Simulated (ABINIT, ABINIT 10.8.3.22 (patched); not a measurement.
# Quasiparticle gap of BaTe (Fm-3m) in ABINIT

Aim: the G0W0 gap of BaTe (Fm-3m) on PBE, step by step.

Calculated with ABINIT 10.8.3.22 (patched build); PBE and many-body steps on it, plane waves.

The database entry behind the starting cell differs from later determinations by our own check (about 0.2 % short), so it need not match the best structure at ambient conditions.

**1. Set-up**

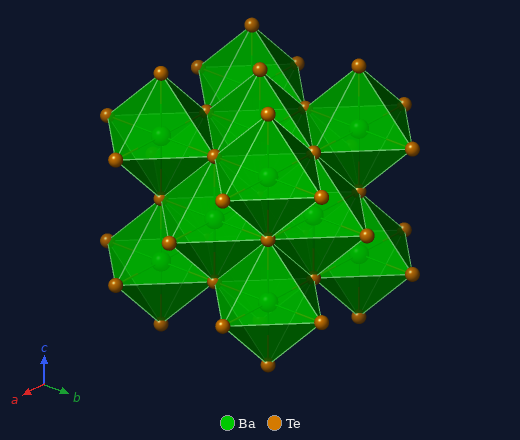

Start, viewed from a free direction; barium green, tellurium orange. This picture shows the conventional cell, with its axes. Some periodic images of atoms are drawn too.

Structure file:

```cif
data_structure
_symmetry_space_group_name_H-M 'P 1'
_symmetry_Int_Tables_number 1
_cell_length_a 4.9398
_cell_length_b 4.9398
_cell_length_c 4.9398
_cell_angle_alpha 60.000
_cell_angle_beta 60.000
_cell_angle_gamma 60.000
_cell_volume 85.24
loop_
_atom_site_label
_atom_site_type_symbol
_atom_site_fract_x
_atom_site_fract_y
_atom_site_fract_z
_atom_site_occupancy
Ba1 Ba 0.00000 0.00000 0.00000 1
Te2 Te 0.50000 0.50000 0.50000 1
```

The cell and positions come from the Crystallography Open Database and are kept as given unless a step says otherwise. Spin-orbit coupling is left out unless a step names it.

**2. Ground state**

This step: ABINIT 10.8.3.22 (patched build); DFT, PBE, plane waves, norm-conserving pseudopotentials.

The ground-state density comes first.

run.abi reads:

```
acell 3*1.0 Angstrom
rprim 
  -0.000000000000 3.493000000000 3.493000000000
  3.493000000000 -0.000000000000 3.493000000000
  3.493000000000 3.493000000000 -0.000000000000
ntypat 2
znucl 56 52
natom 2
typat 1 2
xred 
  0.000000000000 0.000000000000 0.000000000000
  0.500000000000 0.500000000000 0.500000000000
pp_dirpath "pseudos"
pseudos "Ba.upf, Te.upf"
ecut 34
ngkpt 6 6 6
nshiftk 1
shiftk 0 0 0
kptopt 1
chksymbreak 0
nband 18
occopt 1
tolvrs 1e-10
nstep 60
prtwf 0
optforces 0
optstress 0
indata_prefix "in"
outdata_prefix "out"
tmpdata_prefix "tmp"
```

Command:

```sh
$ abinit run.abi > log
```

Numbers of over 12 decimals in the logs are rounded to 6 here.

Output:

```text
.Version 10.8.3.22 of ABINIT. v10.8.2 released Aug 2026.

 Symmetries : space group Fm -3 m (#225); Bravais cF (face-center cubic)
================================================================================
 Values of the parameters that define the memory need of the present run
     intxc =       0    ionmov =       0      iscf =       7    lmnmax =       6
     lnmax =       6     mgfft =      50  mpssoang =       3    mqgrid =    3001
     natom =       2  nloc_mem =       1    nspden =       1   nspinor =       1
    nsppol =       1      nsym =      48    n1xccc =    2501    ntypat =       2
    occopt =       1   xclevel =       2
-    mband =          18        mffmem =           1         mkmem =          16
       mpw =        5472          nfft =      125000          nkpt =          16
================================================================================
  Rough estimation (10% accuracy) of disk space for files :
================================================================================

--------------------------------------------------------------------------------
------------- Echo of variables that govern the present computation ------------
--------------------------------------------------------------------------------
 -outvars: echo values of preprocessed input variables --------
            acell      1.8897261259E+00  1.8897261259E+00  1.8897261259E+00 Bohr

      chksymbreak           0
             ecut      3.40000000E+01 Hartree
-          fftalg         112

              ixc     -101130
              kpt      0.00000000E+00  0.00000000E+00  0.00000000E+00
                       1.66666667E-01  0.00000000E+00  0.00000000E+00
                       3.33333333E-01  0.00000000E+00  0.00000000E+00
                       5.00000000E-01  0.00000000E+00  0.00000000E+00
                       1.66666667E-01  1.66666667E-01  0.00000000E+00
                       3.33333333E-01  1.66666667E-01  0.00000000E+00
                       5.00000000E-01  1.66666667E-01  0.00000000E+00
                      -3.33333333E-01  1.66666667E-01  0.00000000E+00
                      -1.66666667E-01  1.66666667E-01  0.00000000E+00
   [... 5 further rows ...]
                      -3.33333333E-01  3.33333333E-01  1.66666667E-01
                      -3.33333333E-01  5.00000000E-01  1.66666667E-01
         kptrlatt        6    0    0      0    6    0      0    0    6
          kptrlen      5.60097586E+01
P           mkmem          16
            natom           2
            nband          18
            ngfft          50      50      50
             nkpt          16
            nstep          60
             nsym          48
           ntypat           2
              occ      2.000000  2.000000  2.000000  2.000000  2.000000  2.000000
                       2.000000  2.000000  2.000000  2.000000  2.000000  2.000000
                       2.000000  0.000000  0.000000  0.000000  0.000000  0.000000
        optforces           0
        optstress           0
            prtwf           0
            rprim     -0.0000000000E+00  3.4930000000E+00  3.4930000000E+00
[...]
spgroup         225

           tolvrs      1.00000000E-10

             xred      0.0000000000E+00  0.0000000000E+00  0.0000000000E+00
[...]
znucl       56.00000   52.00000

================================================================================

 chkinp: Checking input parameters for consistency.

================================================================================
== DATASET  1 ==================================================================
-   mpi_nproc: 1, omp_nthreads: -1 (-1 if OMP is not activated)

--- !DatasetInfo
iteration_state: {dtset: 1, }
dimensions: {natom: 2, nkpt: 16, mband: 18, nsppol: 1, nspinor: 1, nspden: 1, mpw: 5472, }
cutoff_energies: {ecut:  34.0, pawecutdg:  -1.0, }
electrons: {nelect:   2.60000000E+01, charge:   0.00000000E+00, occopt:   1.00000000E+00, tsmear:   1.00000000E-02, }

 Real(R)+Recip(G) space primitive vectors, cartesian coordinates (Bohr,Bohr^-1):
 R(1)=  0.0000000  6.6008134  6.6008134  G(1)= -0.0757482  0.0757482  0.0757482
 R(2)=  6.6008134  0.0000000  6.6008134  G(2)=  0.0757482 -0.0757482  0.0757482
 R(3)=  6.6008134  6.6008134  0.0000000  G(3)=  0.0757482  0.0757482 -0.0757482
 Unit cell volume ucvol=  5.7520461E+02 bohr^3
 Angles (23,13,12)=  6.00000000E+01  6.00000000E+01  6.00000000E+01 degrees

 getcut: wavevector=  0.0000  0.0000  0.0000  ngfft=  50  50  50
         ecut(hartree)=     34.000   => boxcut(ratio)=   2.04139

--- Pseudopotential description ------------------------------------------------
- Ba Generated using ONCVPSP code by D. R. Hamann
- 56.00000  10.00000  171031                  znucl, zion, pspdat
12 -101130 2 -1 1958                          pspcod,pspxc,lmax,lloc,mmax
     nproj     2     2     2
  pspatm : epsatm=   26.75150155
         --- l  ekb(1:nproj) -->
[...]
pspatm: atomic psp has been read  and splines computed

- Te Generated using ONCVPSP code by D. R. Hamann
- 52.00000  16.00000  171031                  znucl, zion, pspdat
12 -101130 2 -1 1294                          pspcod,pspxc,lmax,lloc,mmax
     nproj     2     2     2
  pspatm : epsatm=   36.72599971
         --- l  ekb(1:nproj) -->
[...]
2   -5.988876   -1.858037
 pspatm: atomic psp has been read  and splines computed

   1.65041503E+03                                ecore*ucvol(ha*bohr**3)
--------------------------------------------------------------------------------

_setup2: Arith. and geom. avg. npw (full set) are    5446.310    5446.290

================================================================================

--- !BeginCycle
iteration_state: {dtset: 1, }
solver: {iscf: 7, nstep: 60, nline: 4, wfoptalg: 0, }
tolerances: {tolvrs: 1.00E-10, }

     iter   Etot(hartree)      deltaE(h)  residm     vres2
 ETOT  1  -132.97087264601    -1.330E+02 7.072E-01 5.501E+01
 ETOT  2  -133.08011765568    -1.092E-01 4.612E-03 3.914E+00
 ETOT  3  -133.08074402049    -6.264E-04 4.255E-04 1.136E-01
 ETOT  4  -133.08074975497    -5.734E-06 4.372E-04 1.364E-02
 ETOT  5  -133.08075025555    -5.006E-07 3.298E-04 1.105E-03
 ETOT  6  -133.08075030387    -4.832E-08 2.112E-04 3.496E-05
 ETOT  7  -133.08075030570    -1.838E-09 2.023E-04 5.820E-07
 ETOT  8  -133.08075030582    -1.120E-10 1.169E-04 2.521E-08
 ETOT  9  -133.08075030581     2.473E-12 1.058E-04 2.196E-10
 ETOT 10  -133.08075030581     4.178E-12 5.779E-05 2.127E-12

 At SCF step   10       vres2   =  2.13E-12 < tolvrs=  1.00E-10 =>converged.

--- !ResultsGS
iteration_state: {dtset: 1, }
comment   : Summary of ground state results
lattice_vectors:
- [ -0.0000000,   6.6008134,   6.6008134, ]
- [  6.6008134,  -0.0000000,   6.6008134, ]
- [  6.6008134,   6.6008134,  -0.0000000, ]
lattice_lengths: [   9.33496,    9.33496,    9.33496, ]
lattice_angles: [ 60.000,  60.000,  60.000, ] # degrees, (23, 13, 12)
lattice_volume:   5.7520461E+02
convergence: {deltae:  4.178E-12, res2:  2.127E-12, residm:  5.779E-05, diffor:  0.000E+00, }
etotal    :  -1.33080750E+02
entropy   :   0.00000000E+00
fermie    :   1.33616166E-01
cartesian_stress_tensor: null
pressure_GPa: null
xred      :
- [  0.0000E+00,   0.0000E+00,   0.0000E+00, Ba]
- [  5.0000E-01,   5.0000E-01,   5.0000E-01, Te]
cartesian_forces: null
force_length_stats: {min: null, max: null, mean: null, }

 Integrated electronic density in atomic spheres:
 ------------------------------------------------
 Atom  Sphere_radius  Integrated_density
    1        2.00000          5.18771029
    2        2.00000         11.93049629
================================================================================

 ----iterations are completed or convergence reached----

 Mean square residual over all n,k,spin=   24.467E-08; max=  57.793E-06
 reduced coordinates (array xred) for    2 atoms
       0.000000000000      0.000000000000      0.000000000000
       0.500000000000      0.500000000000      0.500000000000
 rms dE/dt=  0.0000E+00; max dE/dt=  0.0000E+00; dE/dt below (all hartree)
    1       0.000000000000      0.000000000000      0.000000000000
    2       0.000000000000      0.000000000000      0.000000000000

 cartesian coordinates (angstrom) at end:
    1      0.000000     0.000000     0.000000
    2      3.493000     3.493000     3.493000
 length scales=  1.889726125908  1.889726125908  1.889726125908 bohr
              =  1.000000000000  1.000000000000  1.000000000000 angstroms
 prteigrs : about to open file out_EIG
 Fermi (or HOMO) energy (hartree) =   0.13362   Average Vxc (hartree)=  -0.31650
 Eigenvalues (hartree) for nkpt=  16  k points:
 kpt#   1, nband= 18, wtk=  0.00463, kpt=  0.0000  0.0000  0.0000 (reduced coord)
  -1.15237   -1.15237   -1.15202   -1.15202   -1.15202   -0.85830   -0.31210   -0.31210
  -0.31210   -0.21706    0.13362    0.13362    0.13362    0.24209    0.24232    0.24232
   0.24232    0.26525
 prteigrs : prtvol=0 or 1, do not print more k-points.

--- !EnergyTerms
iteration_state     : {dtset: 1, }
comment             : Components of total free energy in Hartree
kinetic             :  6.34345605591481E+01
hartree             :  3.49334269129719E+01
xc                  : -3.13434057337856E+01
Ewald energy        : -7.50258079633520E+01
psp_core            :  2.86926602702959E+00
local_psp           : -1.01971350045414E+02
non_local_psp       : -2.59774400624060E+01
total_energy        : -1.33080750305808E+02
total_energy_eV     : -3.62131169847631E+03
band_energy         : -1.49672873647020E+01

== END DATASET(S) ==============================================================
================================================================================

 -outvars: echo values of variables after computation  --------
           etotal     -1.3308075031E+02
            nband          18
             nkpt          16
          spgroup         225
 [... the other variables as echoed above ...]

 Calculation completed.
```

Wall time 50 s (1 MPI rank of Intel Xeon Platinum 8488C (Sapphire Rapids), shared host); peak memory 0.11 GiB.

Numbers from this step:

- total energy: -3621.3117 eV
- gap: 1.541 eV
- k of the valence top: 0, 0, 0
- k of the conduction bottom: 0.5, 0.5, 0
- least direct gap: 1.914 eV

The gap is indirect, with the least direct gap 0.37 eV higher.

(Continued in part 2 of 3.)

[Paths, hosts, dates, memory and timing lines, banners, echoed tables and standing remarks are left out of the program output.]

[Logs are printed without paths, hosts, clocks, repeated set-up lines and the standing remarks that a program may print on its own settings, such as how far it seeks lower states.]

[Runs of the session that timed out or met a known fault of the program may be left out.]

[Hosts, paths, dates, database ids (printed as entryN), source tags and the programs' standing remarks are cut or masked in the printed files.]

[G0W0 gaps are taken among the corrected bands and points alone; a level outside them can change the order at an edge.]

[Where the unnamed code stands beside ABINIT at settings called matched, ABINIT's density can come from a denser mesh and the files from another edition; pairs whose starting gaps differed by over 0.03 eV were left out, so agreement reads better than it is.]
